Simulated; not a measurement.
**Pt: single-point calculation**

System: Pt (1 atom in the cell).
Method: DFT PBEsol, scalar-relativistic, plane waves, PAW, no spin polarisation.

The structure derives from an entry of the Crystallography Open Database. It belongs to a series of runs on one base structure; here: band edges of the strained film's bulk.

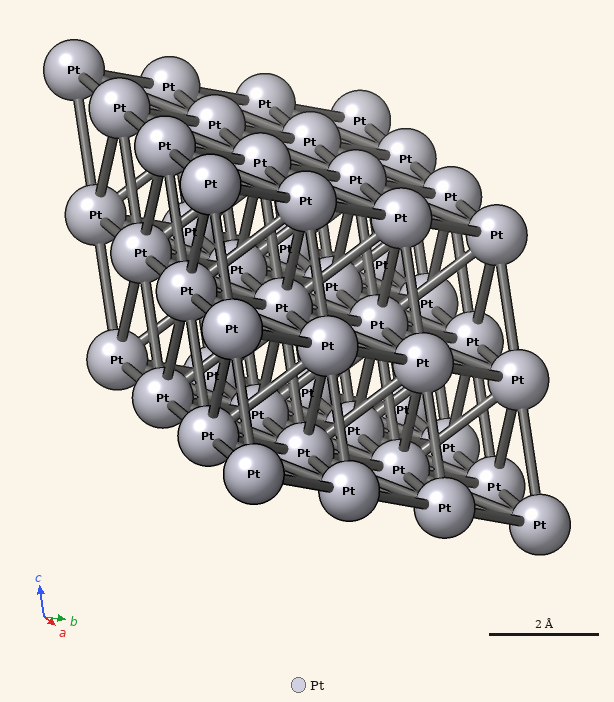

Fig. 1: The input geometry (ball-and-stick view of the reduced cell, repeated 3 × 3 × 2, seen slightly off an axis). An atom can appear more than once, as a periodic image. Near neighbours in the periodic cell (some may lie outside the picture): Pt has 12 Pt at 2.76 to 2.83 Å.

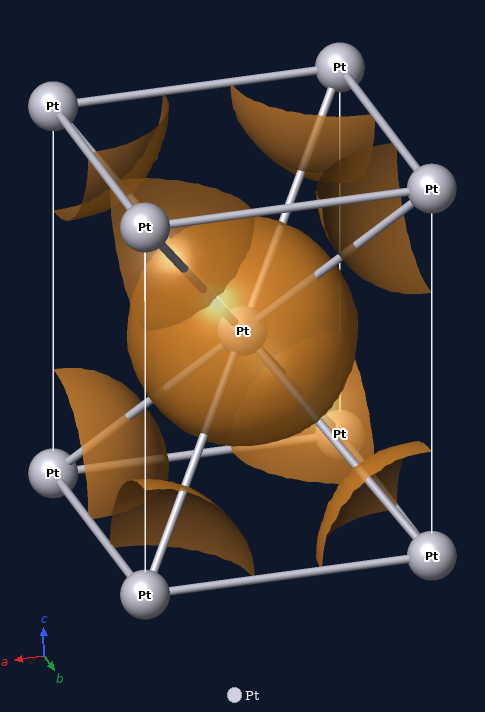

Fig. 2: Isosurface of the valence pseudo-density at 0.6 e/Å³ (orange), seen at an oblique angle. Sticks mark near contacts. The outline is the cell set on symmetry axes. At this value the density breaks into separate islands; it holds about 80 % of the electrons treated as valence (semicore included). It is pinched off along the Pt–Pt (2.76 Å) and Pt–Pt (2.83 Å) contacts. On the grid the lowest density along these lines, outside the cores, is 0.39 e/Å³ (Pt–Pt, 2.76 Å) and 0.35 e/Å³ (Pt–Pt, 2.83 Å). In a PAW calculation such maps are meaningful between the atoms, not at the nuclei.

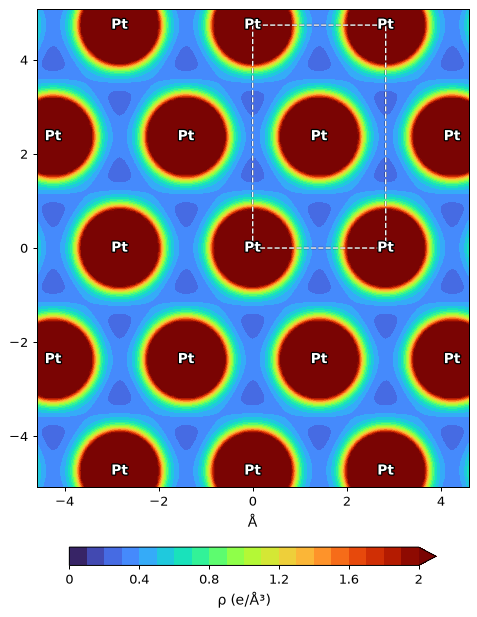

Fig. 3: Valence electron density on the (101) plane of the conventional cell. Atoms in the plane: Pt. Pt–Pt (2.76 Å): ρ is about 0.39 e/Å³ halfway. Pt–Pt (2.83 Å): the density is about 0.35 e/Å³ at the midpoint. Away from the nuclei the density in this plane falls to 0.26 e/Å³ at its lowest.

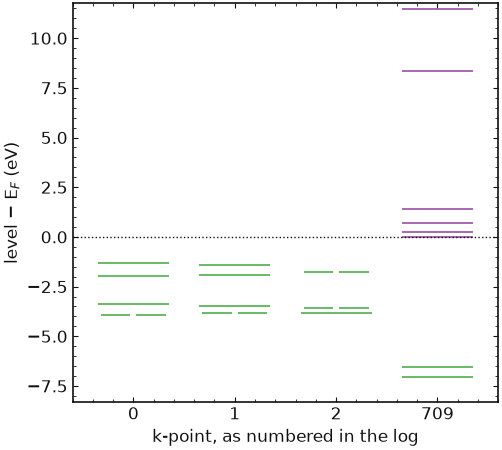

Fig. 4: Kohn–Sham levels near the Fermi level (dotted) at the few k-points that the log prints; levels within 0.02 eV of each other stand side by side. The system is metallic on the full mesh.

The input that produced these results follows, with the program's output.

The input:
```yaml
crystal:
  lattice:
    - [2.8270069155, -9.0e-09, 0.0002250211]
    - [-9.0e-09, 2.8270069155, 0.0002250211]
    - [1.4136556527, 1.4136556527, 1.901741681]
  atoms:
    - { symbol: Pt, position: [0.0, 0.0, 0.0] }
basis:
  ecutwfc: 420
kpoints:
  mp_grid: { grid: [12, 12, 18] }
hamiltonian:
  xc: pbesol
scf:
  occupations: { method: gaussian, width: 0.1 }
output:
  forces: true
  stress: true
  eigenvalues: true
  write_density: true
  write_potential: true
  elf: true
  volumetric_format: npy
```

Command:
```bash
dft run input.yaml --threads 2 --pin off --max-ram 5120MiB --backend cpu --events-out ev --progress --plain --runs-dir out
```

The program's output:
```
Engine: dft, x86_64-unknown-linux-gnu
Pseudopotentials: kind: paw
Pseudopotential: Pt, paw, valence charge 18, recommended cutoff 420 eV (normal), Pt.paw
Functional definition: PBEsol
  exchange = pbesol_x
  correlation = pbesol_c
Crystal: 1 atoms, lattice volume = 15.197 Å³
Basis set: ecut = 420 eV, 315 PW (Γ), exchange–correlation on 40×40×40 points (8 copies of the dense FFT grid, shifted against one another)
Bands: 13, of which v1, the nominal top of the filled ones, is band 9 counted from 1 (8 counted from 0)
Symmetry: 4 space group operations
Space group: C2/m (ITA 12), of the structure as read, at distance tolerance 2.5e-5 Å
k-points: 710 of 2592
Non-local potential: Pt, projectors of the file, l = 0: 3, l = 1: 2, l = 2: 2, l = 3: 1
PAW form: soft (Blöchl's): semilocal exchange-correlation on the pseudo side does not see the compensation charge
PAW frozen core: Pt, regenerated for the run's functional, and the local potential with it (the file was generated under x = pbe(κ = 0.804, μ = 0.2195149727645171), c = pbe(β = 0.06672455060314922))
PAW one-centre angular grid: Pt, 590 points (default); XC on 64 Gauss nodes
Initial density: superposition of atomic densities (neutral atoms: chi_scale 0, normalization atom), corrected by the library's trained network
Initial wavefunctions: pseudopotential atomic-orbital guess
Functional: x = pbesol(κ = 0.804, μ = 0.12345679012345678), c = pbesol(β = 0.046)
SCF iter   1: F=—  HF=-12383.817385 eV  |F-HF|=—  |Δ(HF+E_count)|=         —  Δρ=6.66e-3  dr2=5.17e-3  ethr=1.77e-3  ⟨swp⟩=5.0  Hψ=51212  notcnv=0
preconditioner: auto → none  [metal: Δε(μ)=0.004 eV  Ē_g=14.072 eV  σ=0.100 eV  W_gap=0.02  n_scr=8 (ndim 8)  ℏωp=30.1 eV  f_vac=0.000  D(μ)=1.84/eV (n_scr^D=26)  sad-step TF]
SCF iter   2: F=—  HF=-12383.815984 eV  |F-HF|=—  |Δ(HF+E_count)|=   1.40e-3  Δρ=3.07e-3  dr2=1.00e-3  ethr=2.87e-5  ⟨swp⟩=1.4  Hψ=15617  notcnv=0
SCF iter   3: F=—  HF=-12383.815768 eV  |F-HF|=—  |Δ(HF+E_count)|=   2.16e-4  Δρ=3.80e-4  dr2=8.86e-6  ethr=5.58e-6  ⟨swp⟩=2.0  Hψ=12536  notcnv=0
SCF iter   4: F=—  HF=-12383.815774 eV  |F-HF|=—  |Δ(HF+E_count)|=   6.09e-6  Δρ=7.13e-5  dr2=2.06e-7  ethr=4.92e-8  ⟨swp⟩=2.7  Hψ=15447  notcnv=0
iter 5 did not close the SCF: its close was put off for the readings that it lacked (scf_convergence_deferred on its scf_iter line)
SCF iter   5: F=-12383.815774 eV  HF=-12383.815774 eV  |F-HF|=4.45e-9  |Δ(HF+E_count)|=   1.20e-7  Δρ=8.31e-6  dr2=7.49e-9  ethr=1.15e-9  ⟨swp⟩=2.0  Hψ=14692  notcnv=0
SCF iter   6: F=-12383.815774 eV  HF=-12383.815774 eV  |F-HF|=8.19e-11  |Δ(HF+E_count)|=   1.45e-9  Δρ=1.46e-6  dr2=1.48e-10  ethr=4.16e-11  ⟨swp⟩=4.4  Hψ=45680  notcnv=0
SCF 1 converged in 6 iterations: F = -12383.815774 eV  dr2 = 1.48e-10
  greatest PAW one-centre occupation: 1.000 electrons in one spin orbital (limit 2), on the Pt atom at site 0 (counted from 0), in its partial waves of l = 0
SCF converged after 6 iterations
Free energy (F): -12383.815774 eV
Harris-Foulkes:  -12383.815774 eV  (|F-HF|=8.19e-11)
Internal energy: -12383.806607 eV  (E = F + TS)
E sigma→0 (E₀):  -12383.811191 eV
Entropy (-TS):   -0.009167 eV (-9.167 meV/atom)
Fermi energy:    22.984649 eV
--- Per-component energies (eV) ---
  E_band       = -135.375847
  E_kinetic    = 637.694801
  E_local      = -1473.447437  (includes V_loc(G=0)·N_el)
  E_nonlocal   = 202.946533
  E_hartree    = 545.358682
  E_xc         = -260.314770
  E_vxc        = -302.378082  (∫ρ·V_xc dr)
  E_paw        = -9316.284119  (= ΣΔE_a)
  E_vpaw       = -290.909519  (= ΣTr[D̂ρ^β])
  E_aug_tail   = 0.000187  (compensation charges beyond the density's cutoff)
  E_ewald      = -2720.047466
  E_core_change = 0.286981  (= ΣΔE_core)
  E_smearing   = -0.009167  (= −TS)
  E_closure    = 0.000000  (closes the sum)
  Σ components = -12383.815774   (vs F -12383.815774, Δ=0.00e0)
--- Forces (eV/Å), atoms counted from 1 ---
  atom   1  Pt     0.00000000     0.00000000    -0.00000000
  max |Σ_I F_I| component: 6.16e-33 eV/Å
--- Stress (GPa, compression-positive) ---
       -4.087632      -0.013821       0.002501
       -0.013821      -4.087632       0.002501
        0.002501       0.002501      -0.018862
  P = ⅓ Tr σ = -2.7314 GPa (-27.314 kbar)
--- Band table (eV; the first three rows and the last of 710) ---
  k-point 0: bands = ["-75.5348", "-29.4893", "-29.4885", "-29.4860", "12.7727", "19.0485", "19.0488", "19.6130", "21.0331", "21.6912", "37.6156", "42.0370", "42.0371"]
  k-point 1: bands = ["-75.5334", "-29.5006", "-29.4954", "-29.4944", "12.9499", "19.1330", "19.1333", "19.4850", "21.0849", "21.5734", "37.8833", "42.1107", "42.1108"]
  k-point 2: bands = ["-75.5292", "-29.5417", "-29.5132", "-29.5122", "13.4673", "19.1329", "19.3856", "19.3859", "21.2361", "21.2436", "38.6422", "41.3133", "42.2113"]
  k-point 709: bands = ["-75.4943", "-29.9228", "-29.6734", "-29.6231", "15.9238", "16.4288", "22.9907", "23.2369", "23.6854", "24.3947", "31.3420", "34.4404", "34.7950"]
```

Results in brief:

- outcome: converged
- space group (tolerance 0.01 Å): I4/mmm (139)
- electrons treated: 18
- free energy: −12383.8158 eV
- Fermi energy: 22.985 eV
- gap on the k-point mesh: none (metallic)
- pressure: −2.73 GPa
- largest force (length of the vector): under 0.001 eV/Å
- hardware: 2 threads of Intel Xeon (Granite Rapids), 32 GiB of memory available, shared host
- wall time: 2.8 s (CPU time 5.3 s)
- peak memory: 0.44 GiB

Spin–orbit coupling is left out, which matters for Pt.
